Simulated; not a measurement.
**Single-point calculation, with input and output: ZnO**

- system: ZnO (P6₃mc, 4 atoms in the cell)
- method: DFT PBE, scalar-relativistic, plane waves, PAW, no spin polarisation

The structure derives from an entry of the Crystallography Open Database. Figures and captions count atoms from 1; the log counts them from 0 in places.

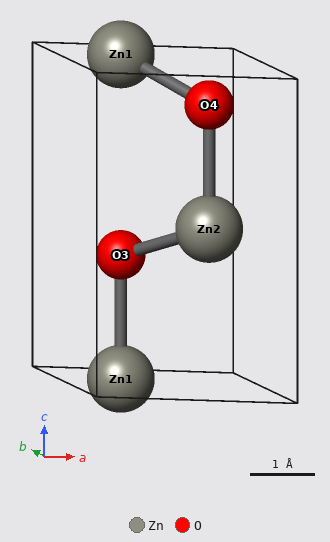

Figure 1. The input geometry (ball-and-stick view of the cell of the calculation, seen slightly off an axis; atoms are numbered from 1 in the order of the input). An atom can appear more than once, as a periodic image. Near neighbours in the periodic cell (some may lie outside the picture): Zn has 4 O at 1.97 to 1.99 Å; O has 4 Zn at 1.97 to 1.99 Å.

## Input
```yaml
crystal:
  lattice:
    - [3.2493988647, 0.0, 0.0]
    - [-1.6246994323, 2.8140619638, 0.0]
    - [0.0, 0.0, 5.2038002254]
  atoms:
    - { symbol: Zn, position: [0.3333333333, 0.6666666667, 0.0] }
    - { symbol: Zn, position: [0.6666666667, 0.3333333333, 0.5] }
    - { symbol: O, position: [0.3333333333, 0.6666666667, 0.3821] }
    - { symbol: O, position: [0.6666666667, 0.3333333333, 0.8821] }
basis:
  ecutwfc: 420
  ecutrho_ratio: 4
kpoints:
  mp_grid: { grid: [8, 8, 6] }
hamiltonian:
  xc: pbe
scf:
  occupations: { method: gaussian, width: 0.05 }
output:
  forces: true
  stress: true
  eigenvalues: true
```

Hardware: 4 threads of Arm Neoverse V2, 24 GiB of memory available, shared host.

Command:
```bash
dft run input.yaml --threads 4 --pin off --max-ram 8192MiB --backend cpu --events-out ev --progress --plain --runs-dir out
```

## What the program printed
```
Engine: dft, aarch64-unknown-linux-gnu
Pseudopotentials: kind: paw
Pseudopotential: Zn, paw, valence charge 12, recommended cutoff 420 eV (normal), Zn.paw
Pseudopotential: O, paw, valence charge 6, recommended cutoff 420 eV (normal), O.paw
Functional definition: PBE
  parameter kappa = 0.804
  parameter beta = 0.06672455060314922
  exchange = pbe_x(kappa = kappa, mu = beta*pi^2/3)
  correlation = pbe_c(beta = beta)
Crystal: 4 atoms, lattice volume = 47.584 Å³
Basis set: ecut = 420 eV, 941 PW (Γ), exchange–correlation on 48×48×72 points (8 copies of the dense FFT grid, shifted against one another)
Bands: 22, of which v1, the nominal top of the filled ones, is band 18 counted from 1 (17 counted from 0)
Symmetry: 12 space group operations
Space group: P63mc (ITA 186), of the structure as read, at distance tolerance 3.6e-5 Å
k-points: 40 of 384 (time reversal used)
Non-local potential: Zn, projectors of the file, l = 0: 2, l = 1: 2, l = 2: 3, l = 3: 1
Non-local potential: O, projectors of the file, l = 0: 2, l = 1: 2, l = 2: 1
PAW form: soft (Blöchl's): semilocal exchange-correlation on the pseudo side does not see the compensation charge
PAW one-centre angular grid: Zn, 590 points (default); XC on 64 Gauss nodes
PAW one-centre angular grid: O, 110 points (default); XC on 64 Gauss nodes
Initial density: superposition of atomic densities (neutral atoms: chi_scale 0, normalization atom), corrected by the library's trained network
Initial wavefunctions: pseudopotential atomic-orbital guess
Functional: x = pbe(κ = 0.804, μ = 0.2195149727645171), c = pbe(β = 0.06672455060314922)
SCF iter   1: F=—  HF=-7773.664893 eV  |F-HF|=—  |Δ(HF+E_count)|=         —  Δρ=6.78e-4  dr2=6.77e-5  ethr=1.77e-3  ⟨swp⟩=6.1  Hψ=3905  notcnv=0
preconditioner: auto → Resta (q_TF=auto, 2.604 Å⁻¹)  ε∞=7.5  [insulator: Δε(μ)=0.806 eV  Ē_g=12.697 eV  σ=0.050 eV  W_gap=1.00  n_scr=22 (ndim 8)  ℏωp=32.3 eV  f_vac=0.036  D(μ)=0.00/eV (n_scr^D=0)  ε∞_Penn≈7.5]
SCF iter   2: F=—  HF=-7773.666192 eV  |F-HF|=—  |Δ(HF+E_count)|=   1.30e-3  Δρ=4.13e-4  dr2=2.76e-5  ethr=1.88e-7  ⟨swp⟩=2.9  Hψ=2303  notcnv=0
SCF iter   3: F=—  HF=-7773.666264 eV  |F-HF|=—  |Δ(HF+E_count)|=   7.17e-5  Δρ=2.46e-4  dr2=1.30e-5  ethr=7.67e-8  ⟨swp⟩=2.0  Hψ=1518  notcnv=0
SCF iter   4: F=—  HF=-7773.666308 eV  |F-HF|=—  |Δ(HF+E_count)|=   4.40e-5  Δρ=9.13e-5  dr2=2.27e-6  ethr=3.60e-8  ⟨swp⟩=2.0  Hψ=1529  notcnv=0
SCF iter   5: F=—  HF=-7773.666312 eV  |F-HF|=—  |Δ(HF+E_count)|=   4.15e-6  Δρ=2.38e-5  dr2=1.95e-7  ethr=6.32e-9  ⟨swp⟩=2.0  Hψ=1534  notcnv=0
SCF iter   6: F=-7773.666312 eV  HF=-7773.666312 eV  |F-HF|=5.33e-8  |Δ(HF+E_count)|=   2.80e-7  Δρ=1.40e-5  dr2=7.52e-8  ethr=2.78e-10  ⟨swp⟩=5.2  Hψ=3939  notcnv=0
SCF 1 converged in 6 iterations: F = -7773.666312 eV  dr2 = 7.52e-8
  greatest PAW one-centre occupation: 0.987 electrons in one spin orbital (limit 2), on the Zn atom at site 1 (counted from 0), in its partial waves of l = 2
SCF converged after 6 iterations
Free energy (F): -7773.666312 eV
Harris-Foulkes:  -7773.666312 eV  (|F-HF|=5.33e-8)
Internal energy: -7773.666312 eV  (E = F + TS)
E sigma→0 (E₀):  -7773.666312 eV
Fermi energy:    7.634180 eV
--- Per-component energies (eV) ---
  E_band       = 65.770641
  E_kinetic    = 611.989258
  E_local      = -4002.958915  (includes V_loc(G=0)·N_el)
  E_nonlocal   = 1335.440939
  E_hartree    = 1645.383640
  E_xc         = -420.052931
  E_vxc        = -289.992597  (∫ρ·V_xc dr)
  E_paw        = -3980.543733  (= ΣΔE_a)
  E_vpaw       = -879.477389  (= ΣTr[D̂ρ^β])
  E_aug_tail   = 0.004232  (compensation charges beyond the density's cutoff)
  E_ewald      = -2962.928802
  E_smearing   = -0.000000  (= −TS)
  E_closure    = -0.000000  (closes the sum)
  Σ components = -7773.666312   (vs F -7773.666312, Δ=0.00e0)
--- Forces (eV/Å), atoms counted from 1 ---
  atom   1  Zn    -0.00000000    -0.00000000     0.03135146
  atom   2  Zn     0.00000000     0.00000000     0.03135146
  atom   3  O     -0.00000000     0.00000000    -0.03137630
  atom   4  O      0.00000000    -0.00000000    -0.03137630
  max |Σ_I F_I| component: 4.97e-5 eV/Å
--- Stress (GPa, compression-positive) ---
        4.838848      -0.000000      -0.000000
       -0.000000       4.838848       0.000000
       -0.000000       0.000000       5.145227
  P = ⅓ Tr σ = 4.9410 GPa (49.410 kbar)
--- Band table (eV; the first three rows and the last of 40) ---
  k-point 0: bands = ["-10.8485", "-10.1166", "1.5157", "1.5157", "1.6022", "1.6356", "1.6998", "1.6998", "2.7018", "2.7018", "2.9137", "2.9137", "3.1999", "6.4457", "6.4457", "7.1358", "7.2310", "7.2310", "8.0352", "12.4419", "15.4847", "20.0978"]
  k-point 1: bands = ["-10.8019", "-10.1683", "1.5155", "1.5217", "1.5217", "1.5500", "1.6805", "1.6805", "2.7214", "2.7214", "2.9056", "2.9056", "3.5130", "6.4993", "6.4993", "6.5861", "7.1792", "7.1792", "8.6774", "12.2133", "15.6887", "20.1001"]
  k-point 2: bands = ["-10.6731", "-10.3074", "1.3643", "1.4329", "1.5430", "1.5430", "1.6340", "1.6340", "2.7713", "2.7713", "2.8784", "2.8784", "4.2014", "5.8008", "6.6454", "6.6454", "7.0384", "7.0384", "9.6829", "11.5898", "16.3014", "18.7712"]
  k-point 39: bands = ["-9.9951", "-9.9951", "1.4277", "1.4277", "1.8050", "1.8050", "2.2216", "2.2216", "2.7570", "2.7570", "3.1864", "3.1864", "3.5288", "3.5288", "4.6873", "4.6873", "6.0052", "6.0052", "14.4789", "14.4789", "15.6999", "15.6999"]
```

## Key numbers

```csv
quantity,value
outcome,converged
space group (tolerance 0.01 Å),P6₃mc (186)
electrons treated,36
free energy,−7773.6663 eV
Fermi energy,7.634 eV
gap on the k-point mesh,0.80 eV
pressure,4.94 GPa
largest force (length of the vector),0.031 eV/Å
wall time,1.2 s (CPU time 4 s)
peak memory,0.36 GiB
```
